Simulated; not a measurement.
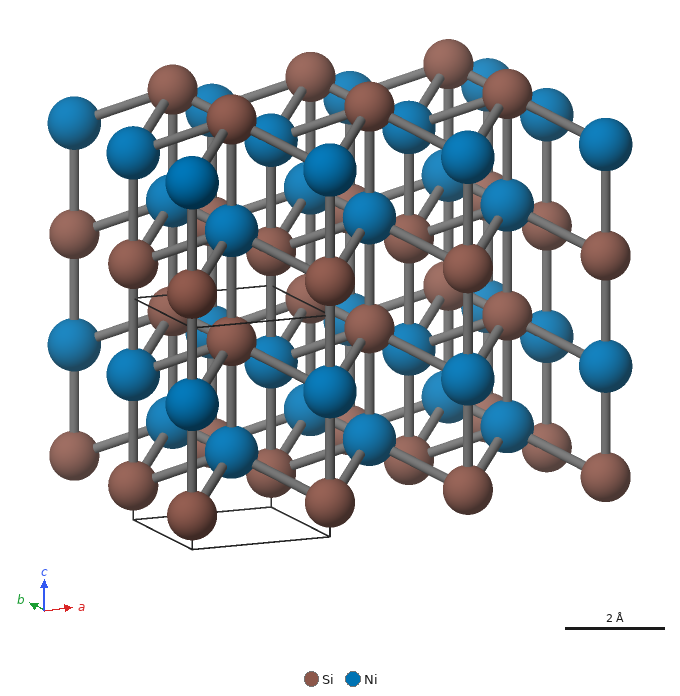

Fig. 1: The input geometry (ball-and-stick view of the cell of the calculation, repeated 3 × 2 × 2, seen slightly off an axis).

## Run report: NiSi, geometry relaxation

NiSi (4 atoms in the cell), computed with DFT, PBE, plane waves, PAW, no spin polarisation.

The structure derives from a Materials Project entry.

The input:
```yaml
crystal:
  lattice:
    - [3.043620204, 0.0, 0.0]
    - [0.0, 3.0436592397, 0.0]
    - [0.0, 0.0, 4.6079562494]
  atoms:
    - { symbol: Si, position: [0.0, 0.0, 0.1546856168] }
    - { symbol: Si, position: [0.5, 0.5, 0.8453143832] }
    - { symbol: Ni, position: [0.0, 0.0, 0.6555440291] }
    - { symbol: Ni, position: [0.5, 0.5, 0.3444559709] }
basis:
  ecutwfc: 420
kpoints:
  mp_grid: { grid: [6, 6, 4] }
hamiltonian:
  xc: pbe
scf:
  occupations: { method: fermi_dirac, width: 0.15 }
output:
  forces: true
  stress: true
  eigenvalues: true
  write_density: true
  write_potential: true
  elf: true
  volumetric_format: npy
relax:
  adjacent_minimum: "off"
  f_tol: 0.01
  max_steps: 30
  cell: { stress_tol: 0.1, fix: [volume] }
```

Hardware: 1 thread of Intel Xeon @ 2.70GHz, 189 GiB of memory available, shared host.

Launched with:
```bash
dft run input.yaml --threads 1 --pin off --max-ram 2560MiB --backend cpu --events-out ev --progress --plain --runs-dir out
```

What the program printed:
```
Warning: 8 symmetry operations that the atoms keep within the bar at which the run's group was sought (crystal.symmetry.tolerance 1.0e-5, or twice it) were not taken beside the 8 unitary ones that the detection took (of a slab, those that keep its plane). If the more symmetric cell is meant, write the vectors of crystal.lattice to more decimals, or, with the positions in fractional coordinates, give it by lengths and angles (which lays the cell in the standard orientation, to which the deck's other Cartesian keys then refer), with the lengths that are meant to be equal typed equal, the angles likewise, and each angle that the symmetry fixes typed at its exact value (of a frozen-density pass: in the run whose state it reads). The detection then takes those 8 too, where the atoms keep them as a group. The lattice (crystal.lattice as typed, or as saved on a frozen-density pass laid at its state's geometry) misses each of them by more than the tolerance, the farthest off changing a squared length by the fraction 2.6e-5. The run does not impose them: its cell is that one, or, where this deck is also told that its lattice was moved onto its group, that cell laid onto the operations that were taken. If the cell is strained on purpose, what lies past the tolerance is rightly left out.
Engine: dft, x86_64-unknown-linux-gnu
Pseudopotentials: kind: paw
Pseudopotential: Si, paw, valence charge 4, recommended cutoff 420 eV (normal), Si.paw
Pseudopotential: Ni, paw, valence charge 18, recommended cutoff 420 eV (normal), Ni.paw
Functional definition: PBE
  parameter kappa = 0.804
  parameter beta = 0.06672455060314922
  exchange = pbe_x(kappa = kappa, mu = beta*pi^2/3)
  correlation = pbe_c(beta = beta)
Crystal: 4 atoms, lattice volume = 42.687 Å³
Basis set: ecut = 420 eV, 831 PW (Γ), exchange–correlation on 48×48×64 points (8 copies of the dense FFT grid, shifted against one another)
Bands: 27, of which v1, the nominal top of the filled ones, is band 22 counted from 1 (21 counted from 0)
Symmetry: 8 space group operations
Space group: Pmmn (ITA 59), of the structure as read, at distance tolerance 3.5e-5 Å
k-points: 48 of 144
Non-local potential: Si, projectors of the file, l = 0: 2, l = 1: 2, l = 2: 2
Non-local potential: Ni, projectors of the file, l = 0: 3, l = 1: 2, l = 2: 3, l = 3: 1
PAW form: soft (Blöchl's): semilocal exchange-correlation on the pseudo side does not see the compensation charge
PAW one-centre angular grid: Si, 110 points (default); XC on 64 Gauss nodes
PAW one-centre angular grid: Ni, 590 points (default); XC on 64 Gauss nodes
Initial density: superposition of atomic densities (neutral atoms: chi_scale 0, normalization atom), corrected by the library's trained network
Initial wavefunctions: pseudopotential atomic-orbital guess
Functional: x = pbe(κ = 0.804, μ = 0.2195149727645171), c = pbe(β = 0.06672455060314922)
SCF iter   1: F=—  HF=-12952.687490 eV  |F-HF|=—  |Δ(HF+E_count)|=         —  Δρ=5.34e-3  dr2=4.92e-3  ethr=1.77e-3  ⟨swp⟩=5.1  Hψ=5358  notcnv=0
preconditioner: auto → Kerker (q_TF=auto, 2.742 Å⁻¹)  [metal: Δε(μ)=0.151 eV  Ē_g=8.044 eV  σ=0.150 eV  W_gap=0.25  n_scr=16 (ndim 8)  ℏωp=30.1 eV  f_vac=0.000  D(μ)=0.81/eV (n_scr^D=2)]
SCF iter   2: F=—  HF=-12952.686718 eV  |F-HF|=—  |Δ(HF+E_count)|=   7.71e-4  Δρ=2.45e-3  dr2=1.03e-3  ethr=1.12e-5  ⟨swp⟩=2.0  Hψ=2300  notcnv=0
SCF iter   3: F=—  HF=-12952.686567 eV  |F-HF|=—  |Δ(HF+E_count)|=   1.51e-4  Δρ=8.11e-4  dr2=1.96e-4  ethr=2.33e-6  ⟨swp⟩=2.7  Hψ=2216  notcnv=0
SCF iter   4: F=—  HF=-12952.686535 eV  |F-HF|=—  |Δ(HF+E_count)|=   3.20e-5  Δρ=2.00e-4  dr2=1.53e-5  ethr=4.45e-7  ⟨swp⟩=2.6  Hψ=2050  notcnv=0
SCF iter   5: F=—  HF=-12952.686499 eV  |F-HF|=—  |Δ(HF+E_count)|=   3.57e-5  Δρ=4.41e-5  dr2=5.04e-7  ethr=3.48e-8  ⟨swp⟩=2.3  Hψ=2002  notcnv=0
SCF iter   6: F=—  HF=-12952.686499 eV  |F-HF|=—  |Δ(HF+E_count)|=   2.63e-9  Δρ=1.86e-5  dr2=1.18e-7  ethr=2.27e-10  ⟨swp⟩=9.1  Hψ=9528  notcnv=0
SCF iter   7: F=-12952.686499 eV  HF=-12952.686499 eV  |F-HF|=2.32e-9  |Δ(HF+E_count)|=   1.41e-8  Δρ=2.39e-6  dr2=3.48e-9  ethr=2.27e-10  ⟨swp⟩=7.1  Hψ=7885  notcnv=0
SCF 1 converged in 7 iterations: F = -12952.686499 eV  dr2 = 3.48e-9
  greatest PAW one-centre occupation: 1.001 electrons in one spin orbital (limit 2), on the Ni atom at site 3 (counted from 0), in its partial waves of l = 1
relax step   1: F+E_penalty+E_count = -12952.68649943 eV  Δ(F+E_penalty+E_count) = +0.000e0 eV  max|allowed force component| = 9.321e-2 eV/Å  Δτ_max = 0.0000 Å  P = +20.358 GPa  Ω = 42.687 Å³  fix = [volume]  reactions: volume +20.358 GPa  (7 SCF iters, dr2 threshold 1.00e-7 eV, accepted)
Initial density: handed on by an earlier stage of this run
Initial wavefunctions: those handed on with the density
iter 1 solved again at ethr=5.32e-7 eV; its pass at ethr=3.10e-3 eV (dr2=2.34e-4 eV) is discarded
SCF iter   1: F=—  HF=-12952.687959 eV  |F-HF|=—  |Δ(HF+E_count)|=         —  Δρ=7.81e-4  dr2=2.55e-4  ethr=5.32e-7  ⟨swp⟩=2.0  Hψ=6185  notcnv=0
preconditioner: auto → Kerker (q_TF=auto, 2.742 Å⁻¹)  [metal: Δε(μ)=0.128 eV  Ē_g=8.034 eV  σ=0.150 eV  W_gap=0.21  n_scr=16 (ndim 8)  ℏωp=30.1 eV  f_vac=0.000  D(μ)=0.81/eV (n_scr^D=2)]
SCF iter   2: F=—  HF=-12952.687900 eV  |F-HF|=—  |Δ(HF+E_count)|=   5.88e-5  Δρ=3.37e-4  dr2=6.87e-5  ethr=5.32e-7  ⟨swp⟩=1.0  Hψ=1296  notcnv=0
SCF iter   3: F=—  HF=-12952.687887 eV  |F-HF|=—  |Δ(HF+E_count)|=   1.28e-5  Δρ=1.71e-4  dr2=1.48e-5  ethr=1.56e-7  ⟨swp⟩=2.7  Hψ=1931  notcnv=0
SCF iter   4: F=—  HF=-12952.687884 eV  |F-HF|=—  |Δ(HF+E_count)|=   2.54e-6  Δρ=3.67e-5  dr2=5.41e-7  ethr=3.37e-8  ⟨swp⟩=2.3  Hψ=1744  notcnv=0
iter 5 did not close the SCF: its close was put off for the readings that it lacked (scf_convergence_deferred on its scf_iter line)
SCF iter   5: F=-12952.687884 eV  HF=-12952.687884 eV  |F-HF|=7.10e-9  |Δ(HF+E_count)|=   1.58e-7  Δρ=6.34e-6  dr2=1.35e-8  ethr=1.23e-9  ⟨swp⟩=2.1  Hψ=1867  notcnv=0
SCF iter   6: F=-12952.687884 eV  HF=-12952.687884 eV  |F-HF|=2.92e-9  |Δ(HF+E_count)|=   4.62e-9  Δρ=3.09e-6  dr2=4.55e-9  ethr=3.07e-11  ⟨swp⟩=5.4  Hψ=7911  notcnv=0
SCF 2 converged in 6 iterations: F = -12952.687884 eV  dr2 = 4.55e-9
relax step   2: F+E_penalty+E_count = -12952.68788425 eV  Δ(F+E_penalty+E_count) = -1.385e-3 eV  max|allowed force component| = 3.748e-2 eV/Å  Δτ_max = 0.0029 Å  P = +20.136 GPa  Ω = 42.687 Å³  energy of the carried Pulay correction = -2.653e-18 eV  fix = [volume]  reactions: volume +20.136 GPa  (6 SCF iters, dr2 threshold 4.00e-7 eV, accepted)
iter 1 solved again at ethr=3.33e-7 eV; its pass at ethr=3.10e-3 eV (dr2=1.47e-4 eV) is discarded
SCF iter   1: F=—  HF=-12952.688367 eV  |F-HF|=—  |Δ(HF+E_count)|=         —  Δρ=6.57e-4  dr2=1.68e-4  ethr=3.33e-7  ⟨swp⟩=2.0  Hψ=6143  notcnv=0
preconditioner: auto → Kerker (q_TF=auto, 2.742 Å⁻¹)  [metal: Δε(μ)=0.103 eV  Ē_g=8.028 eV  σ=0.150 eV  W_gap=0.17  n_scr=16 (ndim 8)  ℏωp=30.1 eV  f_vac=0.000  D(μ)=0.81/eV (n_scr^D=2)]
SCF iter   2: F=—  HF=-12952.688316 eV  |F-HF|=—  |Δ(HF+E_count)|=   5.06e-5  Δρ=2.88e-4  dr2=4.48e-5  ethr=3.33e-7  ⟨swp⟩=1.0  Hψ=1296  notcnv=0
SCF iter   3: F=—  HF=-12952.688307 eV  |F-HF|=—  |Δ(HF+E_count)|=   9.14e-6  Δρ=1.48e-4  dr2=1.00e-5  ethr=1.02e-7  ⟨swp⟩=2.5  Hψ=1887  notcnv=0
iter 4 did not close the SCF: its close was put off for the readings that it lacked (scf_convergence_deferred on its scf_iter line)
SCF iter   4: F=-12952.688305 eV  HF=-12952.688305 eV  |F-HF|=2.17e-7  |Δ(HF+E_count)|=   1.79e-6  Δρ=2.93e-5  dr2=3.52e-7  ethr=2.28e-8  ⟨swp⟩=2.3  Hψ=1712  notcnv=0
iter 5 did not close the SCF: its close was put off for the readings that it lacked (scf_convergence_deferred on its scf_iter line)
SCF iter   5: F=-12952.688305 eV  HF=-12952.688305 eV  |F-HF|=5.64e-9  |Δ(HF+E_count)|=   1.04e-7  Δρ=5.25e-6  dr2=9.74e-9  ethr=8.01e-10  ⟨swp⟩=2.1  Hψ=1929  notcnv=0
SCF iter   6: F=-12952.688305 eV  HF=-12952.688305 eV  |F-HF|=1.70e-9  |Δ(HF+E_count)|=   2.73e-9  Δρ=2.44e-6  dr2=2.96e-9  ethr=2.21e-11  ⟨swp⟩=5.3  Hψ=7950  notcnv=0
SCF 3 converged in 6 iterations: F = -12952.688305 eV  dr2 = 2.96e-9
relax step   3: F+E_penalty+E_count = -12952.68830539 eV  Δ(F+E_penalty+E_count) = -4.211e-4 eV  max|allowed force component| = 5.895e-3 eV/Å  Δτ_max = 0.0020 Å  P = +19.947 GPa  Ω = 42.687 Å³  energy of the carried Pulay correction = -2.653e-18 eV  fix = [volume]  reactions: volume +19.947 GPa  (6 SCF iters, dr2 threshold 4.00e-7 eV, accepted)
Initial wavefunctions: pseudopotential atomic-orbital guess (no wavefunctions were taken with the density)
iter 1 solved again at ethr=3.94e-7 eV; its pass at ethr=3.10e-3 eV (dr2=1.73e-4 eV) is discarded
SCF iter   1: F=—  HF=-12952.688323 eV  |F-HF|=—  |Δ(HF+E_count)|=         —  Δρ=9.50e-5  dr2=9.49e-8  ethr=3.94e-7  ⟨swp⟩=2.9  Hψ=8475  notcnv=0
eigensolver tolerance schedule: the retry pair's looser diagonalisation over-reported the residual by 1825.10 of it (diagonalisation noise at 0.30 of the residual, at the tolerance the schedule requests for it); recorded, not acted on — ethr = c·dr2/N_el stays at c = 1.0e-1
preconditioner: auto → Kerker (q_TF=auto, 2.742 Å⁻¹)  [metal: Δε(μ)=0.105 eV  Ē_g=8.026 eV  σ=0.150 eV  W_gap=0.17  n_scr=16 (ndim 8)  ℏωp=30.1 eV  f_vac=0.000  D(μ)=0.81/eV (n_scr^D=2)]
SCF iter   2: F=—  HF=-12952.688295 eV  |F-HF|=—  |Δ(HF+E_count)|=   2.80e-5  Δρ=4.83e-5  dr2=2.22e-8  ethr=2.16e-10  ⟨swp⟩=2.3  Hψ=2372  notcnv=0
SCF iter   3: F=—  HF=-12952.688297 eV  |F-HF|=—  |Δ(HF+E_count)|=   1.66e-6  Δρ=5.65e-6  dr2=3.40e-9  ethr=5.05e-11  ⟨swp⟩=1.7  Hψ=1735  notcnv=0
SCF iter   4: F=—  HF=-12952.688297 eV  |F-HF|=—  |Δ(HF+E_count)|=   1.35e-8  Δρ=6.90e-7  dr2=1.97e-10  ethr=7.73e-12  ⟨swp⟩=2.3  Hψ=1805  notcnv=0
iter 5 did not close the SCF: its close was put off for the readings that it lacked (scf_convergence_deferred on its scf_iter line)
SCF iter   5: F=-12952.688297 eV  HF=-12952.688297 eV  |F-HF|=5.46e-11  |Δ(HF+E_count)|=  1.09e-11  Δρ=4.04e-7  dr2=7.68e-11  ethr=1.00e-12  ⟨swp⟩=1.0  Hψ=1297  notcnv=0
iter 6 did not close the SCF: its close was put off for the readings that it lacked (scf_convergence_deferred on its scf_iter line)
SCF iter   6: F=-12952.688297 eV  HF=-12952.688297 eV  |F-HF|=1.82e-12  |Δ(HF+E_count)|=  3.64e-12  Δρ=6.59e-8  dr2=1.18e-12  ethr=1.00e-12  ⟨swp⟩=1.0  Hψ=1296  notcnv=0
SCF iter   7: F=-12952.688297 eV  HF=-12952.688297 eV  |F-HF|=3.64e-12  |Δ(HF+E_count)|=  1.82e-12  Δρ=1.94e-8  dr2=1.55e-13  ethr=1.00e-12  ⟨swp⟩=4.0  Hψ=5582  notcnv=0
SCF 4 converged in 7 iterations: F = -12952.688297 eV  dr2 = 1.55e-13
relax step   4: F+E_penalty+E_count = -12952.68829671 eV  Δ(F+E_penalty+E_count) = +8.681e-6 eV  max|allowed force component| = 5.941e-3 eV/Å  Δτ_max = 0.0000 Å  P = +19.947 GPa  Ω = 42.687 Å³  fix = [volume]  reactions: volume +19.947 GPa  stress off target by 9.42e-2 GPa on what of the cell is left free  SCF on the basis re-selected at this cell (its energy is not comparable with the rows above)  (7 SCF iters)
```

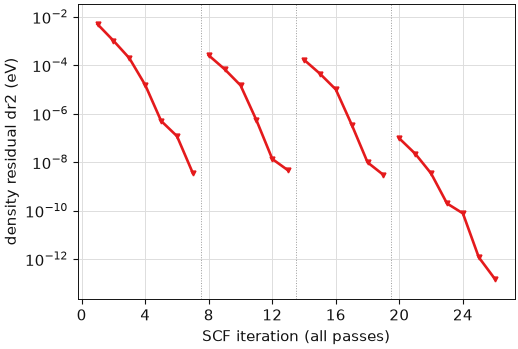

Fig. 2: Convergence of the self-consistent field: density residual dr2 against the SCF iteration. The dotted lines part the SCF passes of the relaxation: geometry steps, rejected trials and re-solves on a re-selected basis. The passes take 7, 6, 6 and 7 iterations.

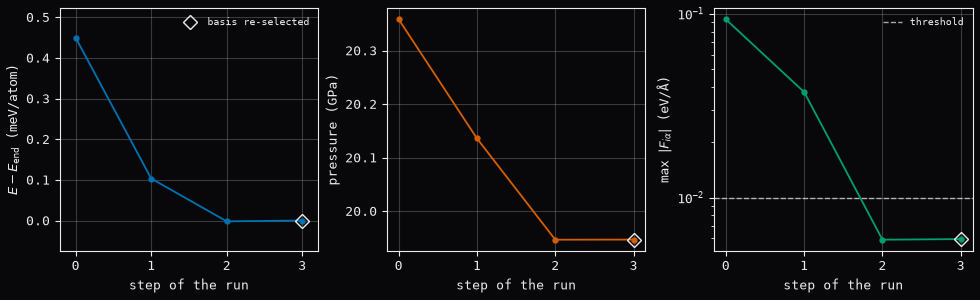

Fig. 3: Progress of the relaxation, step by step (the first geometry is step 0 here and step 1 in the log). The largest moves relative to the cell, 0.005 Å, are those of Ni3 and Ni4. Largest moves by element: Ni 0.005 Å, Si 0.004 Å. Among the contacts that change: Si1–Ni3 2.300 → 2.310 Å. The space group stays P4/nmm (No. 129). Over 2 geometry steps the energy falls by 0.5 meV per atom. The largest force component goes from 0.093 to 0.0059 eV/Å. Pressure: 20.36 GPa at the start and 19.95 GPa at the end. A last SCF at the same geometry on a re-selected plane-wave basis shifts the energy by +0.0 meV per atom. (Atoms are counted from 1 in the order of the input.)

```
basis re-selected at this cell: Δ(F+E_penalty+E_count) = +8.681e-6 eV, ΔP = +0.000 GPa vs the last step (what re-selecting the basis moved, of the pressure what is left beyond the Pulay correction that the steps carried, after the strain that the cell walked since its last selection, with what the two solves' SCF thresholds leave and, on support functions, any second-order correction that the steps lacked; it is no measure of the basis error at this ecutwfc). This SCF's stress stands 9.42e-2 GPa from its target on what of the cell is left free (relax.cell.stress_tol is 1.00e-1 GPa) and its largest allowed force component is 5.94e-3 eV/Å (relax.f_tol is 1.00e-2 eV/Å): within both
SCF converged after 7 iterations
Free energy (F): -12952.688297 eV
Harris-Foulkes:  -12952.688297 eV  (|F-HF|=3.64e-12)
Internal energy: -12952.625106 eV  (E = F + TS)
E sigma→0 (E₀):  -12952.656701 eV
Entropy (-TS):   -0.063191 eV (-15.798 meV/atom)
Fermi energy:    17.398655 eV
--- Per-component energies (eV) ---
  E_band       = -549.041109
  E_kinetic    = 665.031724
  E_local      = -8733.644061  (includes V_loc(G=0)·N_el)
  E_nonlocal   = 1320.707922
  E_hartree    = 3789.891653
  E_xc         = -288.425985
  E_vxc        = -323.629982  (∫ρ·V_xc dr)
  E_paw        = -4285.876988  (= ΣΔE_a)
  E_vpaw       = -1057.291133  (= ΣTr[D̂ρ^β])
  E_aug_tail   = 0.001074  (compensation charges beyond the density's cutoff)
  E_ewald      = -5420.310445
  E_smearing   = -0.063191  (= −TS)
  E_closure    = -0.000000  (closes the sum)
  Σ components = -12952.688297   (vs F -12952.688297, Δ=0.00e0)
--- Forces (eV/Å), atoms counted from 1 ---
  atom   1  Si     0.00000000     0.00000000     0.00407174
  atom   2  Si     0.00000000    -0.00000000    -0.00407174
  atom   3  Ni     0.00000000    -0.00000000     0.00594109
  atom   4  Ni     0.00000000     0.00000000    -0.00594109
  max |Σ_I F_I| component: 1.73e-18 eV/Å
--- Stress (GPa, compression-positive) ---
       19.899699       0.000000      -0.000000
        0.000000      19.899727       0.000000
       -0.000000       0.000000      20.041074
  P = ⅓ Tr σ = 19.9468 GPa (199.468 kbar)
--- Band table (eV; the first three rows and the last of 48) ---
  k-point 0: bands = ["-86.7105", "-86.6966", "-47.2406", "-47.2022", "-47.0828", "-47.0828", "-47.0368", "-47.0368", "2.7657", "8.8623", "10.3564", "12.7961", "13.8851", "13.8852", "14.3316", "14.3625", "14.5679", "14.7906", "14.7906", "15.3308", "15.4158", "17.3467", "17.3470", "21.7163", "21.9379", "24.1014", "24.1017"]
  k-point 1: bands = ["-86.7105", "-86.6965", "-47.2404", "-47.2027", "-47.0828", "-47.0828", "-47.0368", "-47.0368", "3.0902", "7.3210", "11.2158", "12.9115", "13.8768", "13.8769", "14.3542", "14.4169", "14.5466", "14.5466", "14.5964", "15.3052", "16.6604", "18.1394", "18.1397", "21.6753", "21.6810", "22.4573", "22.4576"]
  k-point 2: bands = ["-86.7105", "-86.6965", "-47.2403", "-47.2032", "-47.0827", "-47.0827", "-47.0368", "-47.0368", "3.5646", "6.1750", "11.5775", "13.0549", "13.8660", "13.8661", "14.2379", "14.3640", "14.3641", "14.3782", "14.5885", "15.2782", "19.3341", "19.4637", "19.4639", "20.6920", "20.6923", "21.2692", "21.4319"]
  k-point 47: bands = ["-86.7023", "-86.7023", "-47.2198", "-47.2198", "-47.1009", "-47.1009", "-47.0407", "-47.0407", "9.8584", "9.8584", "10.1544", "10.1544", "12.1714", "12.1714", "13.4897", "13.4897", "14.3757", "14.3757", "15.5059", "15.5059", "15.6219", "15.6219", "17.0566", "17.0566", "18.7694", "18.7694", "25.5571"]
--- Relaxed structure (3 steps of the walk, 3 accepted, 1 SCFs on fresh bases) ---
  F+E_penalty+E_count = -12952.68829671 eV   max|allowed force component| = 5.941e-3 eV/Å   (the final SCF, on the basis selected at the relaxed cell)
  cell:  # Å, volume = 42.6869 Å³
    - [3.037887222581838, 0.0, 0.0]
    - [0.0, 3.0379250287814, 0.0]
    - [0.0, 0.0, 4.6253663280838175]
  atoms:
    - { symbol: Si, position: [0.0, 0.0, 0.15383191828968196] }
    - { symbol: Si, position: [0.5000000000000001, 0.49999999999999994, 0.8461680817103181] }
    - { symbol: Ni, position: [0.0, 0.0, 0.6544647071741798] }
    - { symbol: Ni, position: [0.5000000000000001, 0.49999999999999994, 0.3455352928258204] }
```

Trajectory as extended XYZ (Å, eV, eV/Å), 4 frames, from step=1 to step=4:
```
4
Lattice="3.0436 0.0000 0.0000 0.0000 3.0437 0.0000 0.0000 0.0000 4.6080" Properties=species:S:1:pos:R:3:forces:R:3 step=1 energy=-12952.68650 pressure_GPa=20.36
Si    0.0000    0.0000    0.7128    0.0000   0.0000  -0.0605
Si    1.5218    1.5218    3.8952    0.0000   0.0000   0.0605
Ni    0.0000    0.0000    3.0207    0.0000   0.0000  -0.0932
Ni    1.5218    1.5218    1.5872    0.0000   0.0000   0.0932
4
Lattice="3.0409 0.0000 0.0000 0.0000 3.0409 0.0000 0.0000 0.0000 4.6163" Properties=species:S:1:pos:R:3:forces:R:3 step=2 energy=-12952.68788 pressure_GPa=20.14
Si    0.0000    0.0000    0.7116    0.0000   0.0000  -0.0197
Si    1.5204    1.5205    3.9047    0.0000   0.0000   0.0197
Ni    0.0000    0.0000    3.0232    0.0000   0.0000  -0.0375
Ni    1.5204    1.5205    1.5931    0.0000   0.0000   0.0375
4
Lattice="3.0379 0.0000 0.0000 0.0000 3.0379 0.0000 0.0000 0.0000 4.6254" Properties=species:S:1:pos:R:3:forces:R:3 step=3 energy=-12952.68830 pressure_GPa=19.95
Si    0.0000    0.0000    0.7115    0.0000   0.0000   0.0041
Si    1.5189    1.5190    3.9138    0.0000   0.0000  -0.0041
Ni    0.0000    0.0000    3.0271    0.0000   0.0000   0.0059
Ni    1.5189    1.5190    1.5982    0.0000   0.0000  -0.0059
4
Lattice="3.0379 0.0000 0.0000 0.0000 3.0379 0.0000 0.0000 0.0000 4.6254" Properties=species:S:1:pos:R:3:forces:R:3 step=4 energy=-12952.68830 pressure_GPa=19.95
Si    0.0000    0.0000    0.7115    0.0000   0.0000   0.0041
Si    1.5189    1.5190    3.9138    0.0000   0.0000  -0.0041
Ni    0.0000    0.0000    3.0271    0.0000   0.0000   0.0059
Ni    1.5189    1.5190    1.5982    0.0000   0.0000  -0.0059
```

Summary:

```csv
quantity,value
outcome,converged
space group (tolerance 0.01 Å),P4/nmm (129)
electrons treated,44
free energy,−12952.6883 eV
Fermi energy,17.399 eV
gap on the k-point mesh,none (metallic)
pressure,19.95 GPa
final volume,42.69 Å³
largest force (length of the vector) at the end,0.006 eV/Å
final cell,"a = 3.038 Å, b = 3.038 Å, c = 4.625 Å, α = 90.00°, β = 90.00°, γ = 90.00°"
wall time,20 s
peak memory,0.39 GiB
```

Remarks:

Settings chosen away from the usual ones: volume x 0.91, shape and atoms relaxed. These settings are looser than, or depart from, a standard set-up, so the numbers are not reference values for this system. Results for this metal are sensitive to the k-point mesh. The program warns: near-symmetries of the structure were not used. The run has no spin polarisation, so a magnetic state may lie lower.
